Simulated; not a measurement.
# Geometry relaxation, with input and output: AlH₃O₃

System: AlH₃O₃.
Method: RKS PBE0-D4/def2-TZVP.

Figures and captions count atoms from 1; the log counts them from 0 in places.

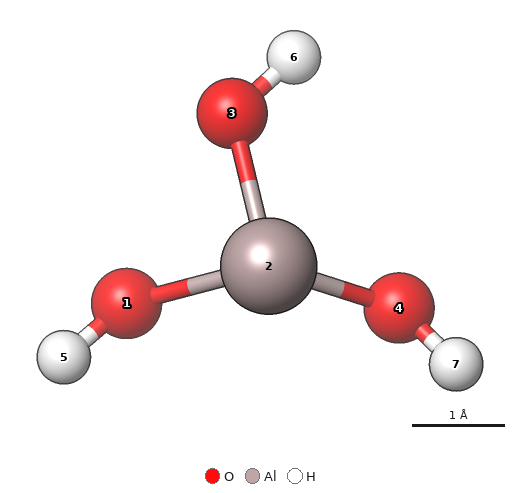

The input geometry (ball-and-stick view, seen at a tilt; atoms are numbered from 1 in the order of the input). Sticks mark near contacts. Bond lengths as drawn: Al–O 1.71 to 1.86 Å and H–O 0.96 Å.

Input file
```yaml
crystal:
  periodic: [false, false, false]
  atoms:
    - {symbol: O, position_ang: [0.897231, -0.106377, -0.963447]}
    - {symbol: Al, position_ang: [1.026356, 1.509778, -0.054043]}
    - {symbol: O, position_ang: [0.024485, 0.542995, 1.168288]}
    - {symbol: O, position_ang: [-0.062072, 2.702512, -0.629250]}
    - {symbol: H, position_ang: [1.606133, -0.513874, -1.461026]}
    - {symbol: H, position_ang: [-0.666322, 0.941365, 1.698471]}
    - {symbol: H, position_ang: [0.244504, 3.536945, -0.979360]}
basis:
  gaussian: {orbitals: def2-TZVP}
hamiltonian: {xc: pbe0, dispersion: d4}
relax: {f_tol: 0.005, max_steps: 200}
```

Hardware: 4 CPU threads, shared host.

Command:
```bash
dft run in.yaml --threads 4 --pin off --events-out ev --progress --plain --max-ram 46080MiB --backend cpu
```

Output
```
Functional definition: PBE0
  name "PBE0"
  cite "Adamo & Barone, J. Chem. Phys. 110, 6158 (1999) doi:10.1063/1.478522"
  cite "Perdew, Burke & Ernzerhof, Phys. Rev. Lett. 77, 3865 (1996) doi:10.1103/PhysRevLett.77.3865"
  parent pbe
  parameter a = 0.25
  parameter kappa = 0.804
  parameter beta = 0.06672455060314922
  exchange = (1 - a)*pbe_x(kappa = kappa, mu = beta*pi^2/3) + a*exact_x
  correlation = pbe_c(beta = beta)
864 factors; their error is unknown
mean field evaluation 1: about -12765.3468 eV, gradient 9.8e1 eV
mean field evaluation 2: about -12648.8650 eV, gradient 2.3e2 eV
mean field evaluation 4: about -12780.9327 eV, gradient 2.6e1 eV
mean field evaluation 8: about -12782.0397 eV, gradient 3.3e-1 eV
mean field evaluation 16: about -12782.0652 eV, gradient 5.5e-5 eV
mean field -12782.06517641 eV, -469.7322312382 hartree, gradient 5.5e-5 eV, S^2 0.000000; 0 other end points of the search recorded, 0 dependent functions left out
the calculation of the forces begins
reference -12782.06520678 eV, -469.7322323542 hartree; 20, 20 occupied and 128, 128 virtual orbitals, 864 factors
relax step   1: F+E_penalty+E_count = -12782.15162120 eV  Δ(F+E_penalty+E_count) = +0.000e0 eV  max|allowed force component| = 5.150e0 eV/Å  Δτ_max = 0.0000 Å  (28 SCF iters, accepted)
these checks for a lower state are left out or cut short: starts, cluster_reference, orbital_swaps, neighbouring_geometries, increment
864 factors; their error is unknown
mean field -12783.29329986 eV, -469.7773639424 hartree, gradient 1.6e-5 eV, S^2 0.000000; 0 other end points of the search recorded, 0 dependent functions left out
[... from here on the field's lines of each further geometry are left out, up to the last ...]
relax step   2: F+E_penalty+E_count = -12783.37873338 eV  Δ(F+E_penalty+E_count) = -1.227e0 eV  max|allowed force component| = 3.790e0 eV/Å  Δτ_max = 0.1944 Å  (37 SCF iters, accepted)
relax step   3: F+E_penalty+E_count = -12784.13784909 eV  Δ(F+E_penalty+E_count) = -7.591e-1 eV  max|allowed force component| = 2.373e0 eV/Å  Δτ_max = 0.2000 Å  (36 SCF iters, accepted)
relax step   4: F+E_penalty+E_count = -12784.67208942 eV  Δ(F+E_penalty+E_count) = -5.342e-1 eV  max|allowed force component| = 1.026e0 eV/Å  Δτ_max = 0.2000 Å  (36 SCF iters, accepted)
relax step   5: F+E_penalty+E_count = -12784.85927993 eV  Δ(F+E_penalty+E_count) = -1.872e-1 eV  max|allowed force component| = 5.336e-1 eV/Å  Δτ_max = 0.1786 Å  (34 SCF iters, accepted)
relax step   6: F+E_penalty+E_count = -12784.89402653 eV  Δ(F+E_penalty+E_count) = -3.475e-2 eV  max|allowed force component| = 3.669e-1 eV/Å  Δτ_max = 0.0762 Å  (30 SCF iters, accepted)
relax step   7: F+E_penalty+E_count = -12784.92271053 eV  Δ(F+E_penalty+E_count) = -2.868e-2 eV  max|allowed force component| = 4.303e-1 eV/Å  Δτ_max = 0.0668 Å  (30 SCF iters, accepted)
relax step   8: F+E_penalty+E_count = -12784.92451895 eV  Δ(F+E_penalty+E_count) = -1.808e-3 eV  max|allowed force component| = 4.735e-1 eV/Å  Δτ_max = 0.0068 Å  (31 SCF iters, accepted)
relax step   9: F+E_penalty+E_count = -12784.92735162 eV  Δ(F+E_penalty+E_count) = -2.833e-3 eV  max|allowed force component| = 5.464e-1 eV/Å  Δτ_max = 0.0345 Å  (30 SCF iters, accepted)
relax step  10: F+E_penalty+E_count = -12784.89224968 eV  Δ(F+E_penalty+E_count) = +3.510e-2 eV  max|allowed force component| = 2.156e0 eV/Å  Δτ_max = 0.1953 Å  (36 SCF iters, rejected (line search))
relax step  11: F+E_penalty+E_count = -12784.95687892 eV  Δ(F+E_penalty+E_count) = -2.953e-2 eV  max|allowed force component| = 2.284e-1 eV/Å  Δτ_max = 0.0958 Å  (29 SCF iters, accepted)
relax step  12: F+E_penalty+E_count = -12784.96793171 eV  Δ(F+E_penalty+E_count) = -1.105e-2 eV  max|allowed force component| = 5.683e-2 eV/Å  Δτ_max = 0.0766 Å  (30 SCF iters, accepted)
relax step  13: F+E_penalty+E_count = -12784.96890161 eV  Δ(F+E_penalty+E_count) = -9.699e-4 eV  max|allowed force component| = 2.268e-2 eV/Å  Δτ_max = 0.0212 Å  (30 SCF iters, accepted)
the calculation of the forces begins
reference -12784.88419047 eV, -469.8358280941 hartree; 20, 20 occupied and 128, 128 virtual orbitals, 864 factors
relax step  14: F+E_penalty+E_count = -12784.96939961 eV  Δ(F+E_penalty+E_count) = -4.980e-4 eV  max|allowed force component| = 3.742e-3 eV/Å  Δτ_max = 0.0267 Å  (30 SCF iters, accepted)
864 factors; their error is unknown
mean field evaluation 128: about -12784.8582 eV, gradient 4.5e-2 eV
```

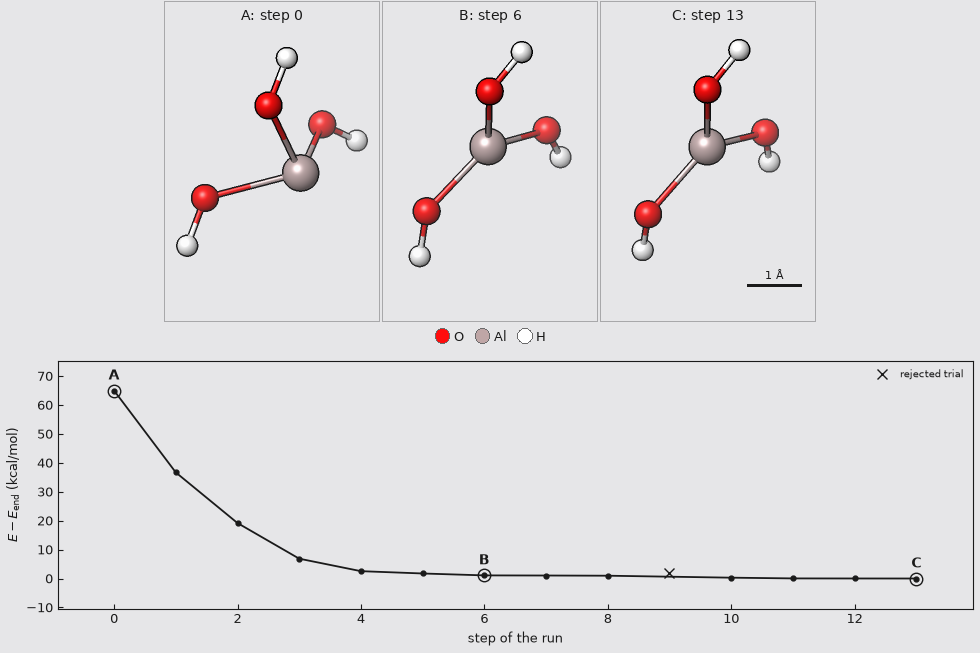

Frames of the relaxation (ball-and-stick view, seen at a tilt) above the curves, on which the letters mark them (the first geometry is step 0 here and step 1 in the log).

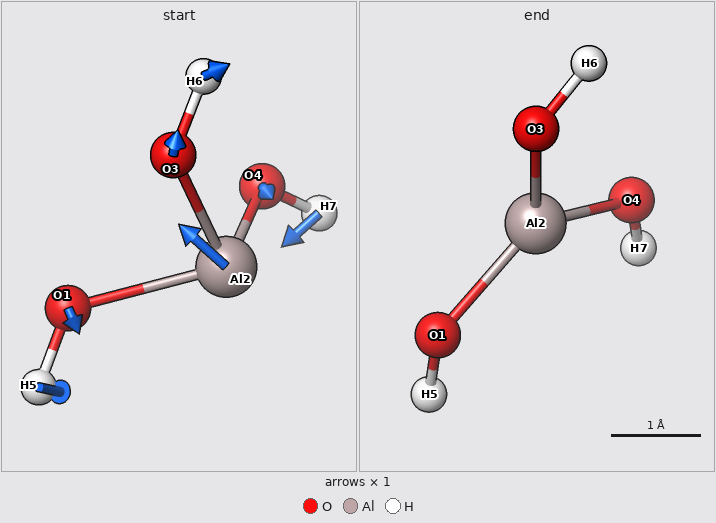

Before (left) and after (right) the relaxation, at one scale (ball-and-stick view, seen at a tilt). The blue arrows give the displacements, at true length. The largest move after the best rigid fit is that of Al2, 0.74 Å. By element the largest moves are Al 0.74 Å, H 0.73 Å, O 0.34 Å. Among the contacts that change: O1–Al2 1.859 → 1.688 Å, Al2–O3 1.853 → 1.686 Å, Al2–O4 1.714 → 1.693 Å. Among the angles that change: O1–Al2–O3 80.3° → 116.5°, O3–Al2–O4 104.0° → 118.5°, O1–Al2–O4 113.4° → 125.0°. The energy falls by 65.0 kcal/mol in 13 geometry steps. Largest force component: 5.2 eV/Å at the start, 0.0037 eV/Å at the end. The line search rejected the trial step at point 9 (counted from 0) and went back. (Atoms are counted from 1 in the order of the input.)

```
mean field -12784.88416063 eV, -469.8358269974 hartree, gradient 1.2e-5 eV, S^2 0.000000; 1 other end points of the search recorded, 0 dependent functions left out
the calculation of the forces begins
reference -12784.88419047 eV, -469.8358280941 hartree; 20, 20 occupied and 128, 128 virtual orbitals, 864 factors
Total energy: -12784.96942945 eV, -469.8389605687 hartree
Atom 0 at     1.228126    -0.089830    -0.946265 Å, force    -0.001656     0.000955     0.003231 eV/Å
Atom 1 at     0.411864     1.083436    -0.048954 Å, force    -0.000884     0.000528     0.001616 eV/Å
Atom 2 at    -0.244587     0.583503     1.421080 Å, force    -0.000150    -0.000504     0.000350 eV/Å
Atom 3 at     0.211156     2.697918    -0.515671 Å, force     0.001869     0.000102    -0.003742 eV/Å
Atom 4 at     1.644015     0.065234    -1.790566 Å, force     0.000635     0.002637    -0.003198 eV/Å
Atom 5 at    -0.720984     1.190554     1.984472 Å, force     0.000272    -0.000305    -0.000403 eV/Å
Atom 6 at     0.540725     3.082531    -1.324463 Å, force    -0.000086    -0.003413     0.002146 eV/Å
Dipole moment:     0.103998     0.382111    -0.389645 e Å
```

Trajectory as extended XYZ (Å, eV, eV/Å), 14 frames, from step=1 to step=14
```
7
Properties=species:S:1:pos:R:3:forces:R:3 step=1 energy=-12782.15162
O     0.8972   -0.1064   -0.9634    1.8370   2.1516   0.1216
Al    1.0264    1.5098   -0.0540   -5.0022  -5.1500   0.1226
O     0.0245    0.5430    1.1683    1.6319   1.6827  -0.1093
O    -0.0621    2.7025   -0.6292    1.4930   0.6687   0.1444
H     1.6061   -0.5139   -1.4610    0.0928   0.0511  -0.1988
H    -0.6663    0.9414    1.6985    0.1516   0.3574   0.1044
H     0.2445    3.5369   -0.9794   -0.2041   0.2384  -0.1849
7
Properties=species:S:1:pos:R:3:forces:R:3 step=2 energy=-12783.37873
O     0.9389   -0.1208   -1.0343    0.9938   1.9606   0.5693
Al    0.8678    1.3993   -0.0754   -3.7899  -3.5923  -0.1144
O     0.0300    0.5563    1.2631    1.3165   1.1836  -0.6061
O    -0.0626    2.7391   -0.6312    1.3596   0.0220   0.3054
H     1.6785   -0.4986   -1.5003    0.1770   0.0539  -0.1926
H    -0.6712    0.9860    1.7474    0.0358   0.3175   0.1400
H     0.2889    3.5521   -0.9896   -0.0928   0.0548  -0.1016
7
Properties=species:S:1:pos:R:3:forces:R:3 step=3 energy=-12784.13785
O     0.9526   -0.0667   -1.0659    0.9978   1.0108   0.1575
Al    0.6913    1.3350   -0.0692   -2.3727  -2.2395  -0.1160
O     0.0038    0.5415    1.3307    0.1369   1.2043  -0.0472
O    -0.0121    2.7855   -0.6412    1.3537   0.8390  -0.2429
H     1.7216   -0.3937   -1.5405   -0.3274   0.2939   0.1585
H    -0.6821    0.8971    1.9206    0.7505  -0.0392  -0.5586
H     0.3953    3.5148   -1.1549   -0.5387  -1.0693   0.6488
7
Properties=species:S:1:pos:R:3:forces:R:3 step=4 energy=-12784.67209
O     1.0275   -0.0836   -1.0835    0.5729   0.4368  -0.0103
Al    0.5319    1.2210   -0.1097   -1.0256  -0.9826  -0.0075
O    -0.0745    0.5647    1.3522   -0.0200   0.6261   0.0681
O     0.0322    2.7659   -0.5954    0.6523   0.4071  -0.1256
H     1.7822   -0.3131   -1.6303   -0.3981   0.3093   0.2587
H    -0.6478    1.0019    1.9962    0.4640  -0.1156  -0.5374
H     0.4188    3.4564   -1.1498   -0.2455  -0.6812   0.3540
7
Properties=species:S:1:pos:R:3:forces:R:3 step=5 energy=-12784.85928
O     1.0825   -0.0852   -1.0839    0.3772   0.0173  -0.2098
Al    0.3870    1.1198   -0.1353    0.0813   0.1591  -0.2005
O    -0.1253    0.5808    1.3778   -0.2238   0.1122   0.2467
O     0.0775    2.7362   -0.5482    0.0608  -0.2421   0.2226
H     1.8127   -0.1971   -1.6991   -0.5336   0.2754   0.3780
H    -0.6171    1.0937    2.0250    0.2143  -0.1065  -0.3575
H     0.4530    3.3652   -1.1567    0.0238  -0.2154  -0.0795
7
Properties=species:S:1:pos:R:3:forces:R:3 step=6 energy=-12784.89403
O     1.0955   -0.0729   -1.0819    0.2713  -0.1331  -0.1480
Al    0.3776    1.0982   -0.1189    0.1307   0.2021  -0.1733
O    -0.1466    0.5800    1.3934   -0.1386  -0.0574   0.1663
O     0.1003    2.7139   -0.5275    0.0041  -0.0022   0.1552
H     1.7988   -0.1284   -1.7290   -0.3669   0.2009   0.2567
H    -0.6224    1.1206    2.0240    0.0928  -0.0235  -0.1880
H     0.4672    3.3020   -1.1806    0.0066  -0.1869  -0.0689
7
Properties=species:S:1:pos:R:3:forces:R:3 step=7 energy=-12784.92271
O     1.1396   -0.0771   -1.0437   -0.2924  -0.0680   0.4303
Al    0.3911    1.0971   -0.1072    0.0844   0.1038  -0.0990
O    -0.1698    0.5645    1.3897   -0.0619  -0.0368   0.0667
O     0.1254    2.7185   -0.5018   -0.0637  -0.1437   0.2621
H     1.7520   -0.0923   -1.7602    0.2215   0.1508  -0.3632
H    -0.6249    1.1371    2.0050    0.0207   0.0038  -0.0765
H     0.4569    3.2656   -1.2022    0.0914  -0.0099  -0.2205
7
Properties=species:S:1:pos:R:3:forces:R:3 step=8 energy=-12784.92452
O     1.1422   -0.0771   -1.0413   -0.3231  -0.0669   0.4735
Al    0.3918    1.0966   -0.1051    0.0856   0.0998  -0.1055
O    -0.1719    0.5646    1.3909   -0.0583  -0.0365   0.0615
O     0.1285    2.7181   -0.5014   -0.0725  -0.1577   0.2807
H     1.7489   -0.0877   -1.7617    0.2511   0.1501  -0.4022
H    -0.6276    1.1386    2.0042    0.0180   0.0051  -0.0704
H     0.4585    3.2602   -1.2060    0.0993   0.0061  -0.2375
7
Properties=species:S:1:pos:R:3:forces:R:3 step=9 energy=-12784.92735
O     1.1494   -0.0863   -1.0241   -0.3772  -0.0714   0.5464
Al    0.3923    1.0938   -0.1008    0.0866   0.1100  -0.1209
O    -0.1916    0.5777    1.3930   -0.0494  -0.0441   0.0520
O     0.1423    2.7137   -0.5125   -0.0821  -0.1568   0.2909
H     1.7522   -0.0936   -1.7462    0.3047   0.1460  -0.4678
H    -0.6496    1.1630    1.9937    0.0124   0.0073  -0.0582
H     0.4752    3.2450   -1.2235    0.1050   0.0091  -0.2425
7
Properties=species:S:1:pos:R:3:forces:R:3 step=10 energy=-12784.89225 accepted=F
O     1.2412   -0.0836   -0.9412    0.9719   0.1483  -2.1559
Al    0.4273    1.0882   -0.0478   -0.0522  -0.0025   0.0459
O    -0.2398    0.5520    1.4079   -0.0610   0.1858   0.1119
O     0.2140    2.7174   -0.4552    0.2701   0.4471  -0.9746
H     1.6444    0.0307   -1.8514   -0.9356  -0.1795   2.0982
H    -0.6880    1.1861    1.9715    0.0550  -0.1440  -0.0629
H     0.4712    3.1225   -1.3041   -0.2483  -0.4552   0.9374
7
Properties=species:S:1:pos:R:3:forces:R:3 step=11 energy=-12784.95688
O     1.1859   -0.0905   -0.9825    0.1597  -0.0512  -0.2248
Al    0.3897    1.0860   -0.0816    0.1011   0.0373   0.0277
O    -0.2206    0.5709    1.4045   -0.0353   0.0052  -0.0098
O     0.1816    2.7132   -0.4919    0.0462   0.0900  -0.1462
H     1.7100   -0.0145   -1.7799   -0.2094   0.0745   0.2284
H    -0.6698    1.1819    1.9861   -0.0107  -0.0071  -0.0068
H     0.4935    3.1663   -1.2749   -0.0515  -0.1487   0.1315
7
Properties=species:S:1:pos:R:3:forces:R:3 step=12 energy=-12784.96793
O     1.2218   -0.0907   -0.9584   -0.0157   0.0143   0.0302
Al    0.4128    1.0839   -0.0560    0.0290   0.0145  -0.0568
O    -0.2344    0.5754    1.4157   -0.0040   0.0088   0.0034
O     0.2026    2.7038   -0.5021    0.0103  -0.0257  -0.0034
H     1.6567    0.0378   -1.7972   -0.0201   0.0373   0.0082
H    -0.7041    1.1860    1.9812   -0.0016  -0.0076   0.0017
H     0.5150    3.1172   -1.3036    0.0020  -0.0416   0.0168
7
Properties=species:S:1:pos:R:3:forces:R:3 step=13 energy=-12784.96890
O     1.2251   -0.0905   -0.9525   -0.0111   0.0042   0.0227
Al    0.4128    1.0837   -0.0532    0.0083   0.0083  -0.0172
O    -0.2389    0.5795    1.4180   -0.0001   0.0036  -0.0020
O     0.2065    2.7012   -0.5081    0.0047  -0.0150  -0.0001
H     1.6506    0.0494   -1.7942   -0.0057   0.0226  -0.0059
H    -0.7123    1.1881    1.9825    0.0003  -0.0036  -0.0008
H     0.5265    3.1019   -1.3128    0.0036  -0.0202   0.0034
7
Properties=species:S:1:pos:R:3:forces:R:3 step=14 energy=-12784.96940
O     1.2281   -0.0898   -0.9463   -0.0017   0.0010   0.0032
Al    0.4119    1.0834   -0.0490   -0.0009   0.0005   0.0016
O    -0.2446    0.5835    1.4211   -0.0001  -0.0005   0.0003
O     0.2112    2.6979   -0.5157    0.0019   0.0001  -0.0037
H     1.6440    0.0652   -1.7906    0.0006   0.0026  -0.0032
H    -0.7210    1.1906    1.9845    0.0003  -0.0003  -0.0004
H     0.5407    3.0825   -1.3245   -0.0001  -0.0034   0.0021
```

Results in brief

| quantity | value |
| --- | --- |
| outcome | converged |
| total energy | −12784.9694 eV |
| mean-field energy | −12784.8842 eV |
| dispersion energy | −0.0852 eV |
| SCF solution under orbital rotations | stable |
| largest force (length of the vector) at the end | 0.004 eV/Å |
| dipole moment | 2.67 D |
| wall time | 18 s (CPU time 52 s) |
| peak memory | 0.73 GiB |

Hardware: 4 threads of AMD EPYC 7R13. The machine was shared, and the program was a development build.
